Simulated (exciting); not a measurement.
# Electron–core-hole interaction in the F K spectrum of LiAsF6

Aim: the F K absorption edge of LiAsF6 with the electron–hole interaction treated explicitly, and what each term of the kernel does.

Main program and level: exciting sodium; X-ray absorption, core-level Bethe-Salpeter equation, exchange and statically screened direct term, Tamm-Dancoff, all-electron LAPW+lo LDA.

**1. Set-up**

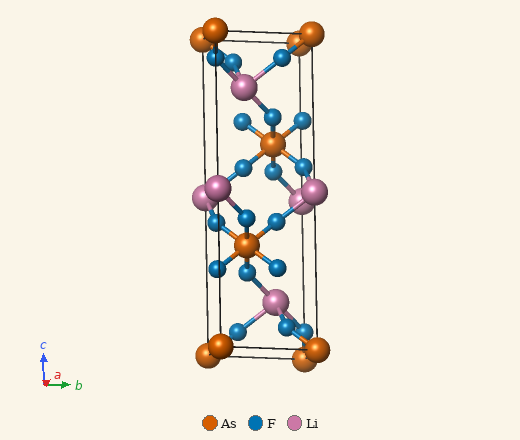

Start, viewed slightly off an axis; arsenic orange, fluorine blue, lithium pink. This picture shows the conventional cell, with its axes. Bonds to atoms that aren't drawn are left out. Some periodic images of atoms are drawn too.

Structure file:

```xyz
8
Lattice="2.4431 1.4106 4.3240 -2.4431 1.4106 4.3240 0.0000 -2.8211 4.3240" Properties=species:S:1:pos:R:3 pbc="T T T"
As    0.0000    0.0000    0.0000
F    -1.0280   -1.2653    7.6419
F     1.6097   -0.2576    7.6419
F    -0.5818    1.5229    7.6419
F    -1.6097    0.2576    5.3301
F     0.5818   -1.5229    5.3301
F     1.0280    1.2653    5.3301
Li    0.0000    0.0000    6.4860
```

Differences between curves are given as r.m.s. difference over r.m.s. height.

**2. The self-consistent potential**

The species files are the program's own, with muffin-tin radii set in the input.

input.xml

```
<input>
  <title>LiAsF6</title>
  <structure speciespath="." autormt="false" epslat="1.0e-5">
    <crystal>
      <basevect>4.6168755223 2.6655543256 8.1712307263</basevect>
      <basevect>-4.6168755223 2.6655543256 8.1712307263</basevect>
      <basevect>0.0000000000 -5.3311086512 8.1712307263</basevect>
    </crystal>
    <species speciesfile="As.xml" rmt="1.852">
      <atom coord="0.0000000000 0.0000000000 0.0000000000"/>
    </species>
    <species speciesfile="F.xml" rmt="1.342">
      <atom coord="0.2292294700 0.6499861600 0.8881043600"/>
      <atom coord="0.8881043600 0.2292294700 0.6499861600"/>
      <atom coord="0.6499861600 0.8881043600 0.2292294700"/>
      <atom coord="0.1118956400 0.7707705300 0.3500138400"/>
      <atom coord="0.3500138400 0.1118956400 0.7707705300"/>
      <atom coord="0.7707705300 0.3500138400 0.1118956400"/>
    </species>
    <species speciesfile="Li.xml" rmt="1.946">
      <atom coord="0.5000000000 0.5000000000 0.5000000000"/>
    </species>
  </structure>
  <groundstate do="fromscratch" xctype="LDA_PW" ngridk="3 3 3" rgkmax="6.5" gmaxvr="14" nempty="8" swidth="0.001" maxscl="100" epsengy="1e-5"/>
</input>
```

Launch:

```bash
OMP_NUM_THREADS=1 mpirun -n 4 exciting
```

The log of the run:

```text
EXCITING SODIUM started
********************************************************************************
* Ground-state run starting from atomic densities                              *
********************************************************************************
+ Starting initialization                                                      +
 Lattice vectors (cartesian) :
      4.6168755223      2.6655543256      8.1712307263
     -4.6168755223      2.6655543256      8.1712307263
      0.0000000000     -5.3311086512      8.1712307263
 Reciprocal lattice vectors (cartesian) :
      0.6804585999      0.3928629558      0.2563132988
     -0.6804585999      0.3928629558      0.2563132988
      0.0000000000     -0.7857259116      0.2563132988
 Unit cell volume                           :     603.3570999317
 Brillouin zone volume                      :       0.4111167557
 Species :    1 (As)
     parameters loaded from                 :    As.xml
     name                                   :    arsenic
     nuclear charge                         :     -33.00000000
     electronic charge                      :      33.00000000
     atomic mass                            :  136573.72190000
     muffin-tin radius                      :       1.85200000
     # of radial points in muffin-tin       :     350
     atomic positions (lattice) :
       1 :   0.00000000  0.00000000  0.00000000
 Species :    2 (F)
     parameters loaded from                 :    F.xml
     name                                   :    fluorine
     nuclear charge                         :      -9.00000000
     electronic charge                      :       9.00000000
     atomic mass                            :   34631.97043000
     muffin-tin radius                      :       1.34200000
     # of radial points in muffin-tin       :     250
     atomic positions (lattice) :
       1 :   0.22922947  0.64998616  0.88810436
       2 :   0.88810436  0.22922947  0.64998616
       3 :   0.64998616  0.88810436  0.22922947
       4 :   0.11189564  0.77077053  0.35001384
       5 :   0.35001384  0.11189564  0.77077053
       6 :   0.77077053  0.35001384  0.11189564
 Species :    3 (Li)
     parameters loaded from                 :    Li.xml
     name                                   :    lithium
     nuclear charge                         :      -3.00000000
     electronic charge                      :       3.00000000
     atomic mass                            :   12652.66897000
     muffin-tin radius                      :       1.94600000
     # of radial points in muffin-tin       :     250
     atomic positions (lattice) :
       1 :   0.50000000  0.50000000  0.50000000
 Total number of atoms per unit cell        :       8
 Spin treatment                             :    spin-unpolarised
 Number of Bravais lattice symmetries       :      12
 Number of crystal symmetries               :       6
 k-point grid                               :       3    3    3
 Total number of k-points                   :       6
 k-point set is reduced with crystal symmetries
 R^MT_min * |G+k|_max (rgkmax)              :       6.50000000
 Species with R^MT_min                      :       2 (F)
 Maximum |G+k| for APW functions            :       4.84351714
 Maximum |G| for potential and density      :      14.00000000
 G-vector grid sizes                        :      45    45    45
 Total number of G-vectors                  :   27961
 Maximum angular momentum used for
     APW functions                          :       8
     computing H and O matrix elements      :       8
     potential and density                  :       8
     inner part of muffin-tin               :       2
 Total nuclear charge                       :     -90.00000000
 Total electronic charge                    :      90.00000000
 Total core charge                          :      30.00000000
 Total valence charge                       :      60.00000000
 Number of empty states                     :       8
 Total number of valence states             :      39
 Maximum Hamiltonian size                   :    1229
 Maximum number of plane-waves              :    1183
 Total number of local-orbitals             :      46
 Exchange-correlation type                  :       3
     Perdew-Wang, Phys. Rev. B 45, 13244 (1992)
 Smearing scheme                            :    Gaussian
 Smearing width                             :       0.00100000
 Using multisecant Broyden potential mixing
+ Ending initialization                                                        +
********************************************************************************
* Groundstate module started                                                   *
********************************************************************************
 Output level for this task is set to normal
+ Self-consistent loop started                                                 +
 Density and potential initialised from atomic data
+ SCF iteration number :    1                                                  +
 Total energy                               :     -2857.64265642
 _______________________________________________________________
 Fermi energy                               :         0.01651706
 Kinetic energy                             :      2917.60820854
 Coulomb energy                             :     -5632.84657665
 Exchange energy                            :      -135.29582305
 Correlation energy                         :        -7.10846526
 DOS at Fermi energy (states/Ha/cell)       :         0.00000000
 Electron charges :
     core                                   :        30.00000000
     core leakage                           :         0.00423846
     valence                                :        60.00000000
     interstitial                           :        12.46825660
     charge in muffin-tin spheres :
                  atom     1    As          :        29.36950317
                  atom     2     F          :         7.65459529
                  atom     3     F          :         7.65459529
                  atom     4     F          :         7.65459529
                  atom     5     F          :         7.65459529
                  atom     6     F          :         7.65459529
                  atom     7     F          :         7.65459529
                  atom     8    Li          :         2.23466847
     total charge in muffin-tins            :        77.53174340
     total charge                           :        90.00000000
 Estimated fundamental gap                  :         0.27589662
        valence-band maximum at    1      0.0000  0.0000  0.0000
     conduction-band minimum at    1      0.0000  0.0000  0.0000
[... further iterations ...]
| Convergence targets achieved. Performing final SCF iteration                 +
 Total energy                               :     -2861.81928170
 _______________________________________________________________
 Fermi energy                               :         0.03492858
 Kinetic energy                             :      2909.62937783
 Coulomb energy                             :     -5629.78465848
 Exchange energy                            :      -134.58380282
 Correlation energy                         :        -7.08019824
 DOS at Fermi energy (states/Ha/cell)       :         0.00000000
 Electron charges :
     core                                   :        30.00000000
     core leakage                           :         0.00405026
     valence                                :        60.00000000
     interstitial                           :        13.25869716
     charge in muffin-tin spheres :
                  atom     1    As          :        29.82265894
                  atom     2     F          :         7.44563703
                  atom     3     F          :         7.44563703
                  atom     4     F          :         7.44563703
                  atom     5     F          :         7.44563703
                  atom     6     F          :         7.44563703
                  atom     7     F          :         7.44563703
                  atom     8    Li          :         2.24482173
     total charge in muffin-tins            :        76.74130284
     total charge                           :        90.00000000
 Estimated fundamental gap                  :         0.20501618
        valence-band maximum at    1      0.0000  0.0000  0.0000
     conduction-band minimum at    1      0.0000  0.0000  0.0000
+ Self-consistent loop stopped                                                 +
 STATE.OUT is written
********************************************************************************
* Groundstate module stopped                                                   *
********************************************************************************
 Total time spent (seconds)                 :       169.45
- CAUTION! Warnings have been written in file WARNING.OUT !                    -
| EXCITING SODIUM stopped                                                      =
```

The job ended after 2.9 min (4 MPI ranks of Intel Xeon at 2.50GHz (Skylake/Cascade Lake), shared host).

The warnings file holds hints only, no warning.

The mesh shows a gap of 5.58 eV. Core levels (Dirac, from the valence top):

```
atom  level  energy (eV)
  As  2s1/2      -1477.6
  As  2p1/2      -1320.9
  As  2p3/2      -1284.4
  As  3s1/2       -183.5
  As  3p1/2       -130.8
  As  3p3/2       -125.8
   F  1s1/2       -647.4
```

**3. A richer basis for the empty states**

Each species file gets more local orbitals, built from u and its energy derivative at 0.15 Ha and u at 0.9 Ha.

input.xml is that of step 2.

SPECIES.xml, added lines

```
<lo l="L">  <!-- L = 0, 1, 2 -->
  <wf matchingOrder="0" trialEnergy="0.1500" searchE="false"/>
  <wf matchingOrder="1" trialEnergy="0.1500" searchE="false"/>
  <wf matchingOrder="0" trialEnergy="0.9000" searchE="false"/>
</lo>
```

Launch:

```bash
OMP_NUM_THREADS=1 mpirun -n 4 exciting
```

The log of the run:

```text
EXCITING SODIUM started
********************************************************************************
* Ground-state run starting from atomic densities                              *
********************************************************************************
+ Starting initialization                                                      +
[... lattice and species ...]
 Spin treatment                             :    spin-unpolarised
 Number of Bravais lattice symmetries       :      12
[...]
+ Self-consistent loop stopped                                                 +
 STATE.OUT is written
********************************************************************************
* Groundstate module stopped                                                   *
********************************************************************************
 Total time spent (seconds)                 :       197.27
- CAUTION! Warnings have been written in file WARNING.OUT !                    -
| EXCITING SODIUM stopped                                                      =
[key lines of the parts left out:]
Total energy                               :     -2861.82370126
Fermi energy                               :         0.03584313
```

It took 3.3 min on 4 MPI ranks.

Against the first ground state the total energy moves by -15 meV an atom and the gap by 0.01 eV.

(Part 1 of 3 ends here.)

[Banner, clock and machine lines of the logs are left out without a mark of their own.]

[Logs are printed without paths, hosts, clocks, repeated set-up lines and the standing remarks that a program may print on its own settings, such as how far it seeks lower states.]

[Hosts, paths, dates, database ids (printed as entryN), source tags and the programs' standing remarks are cut or masked in the printed files.]
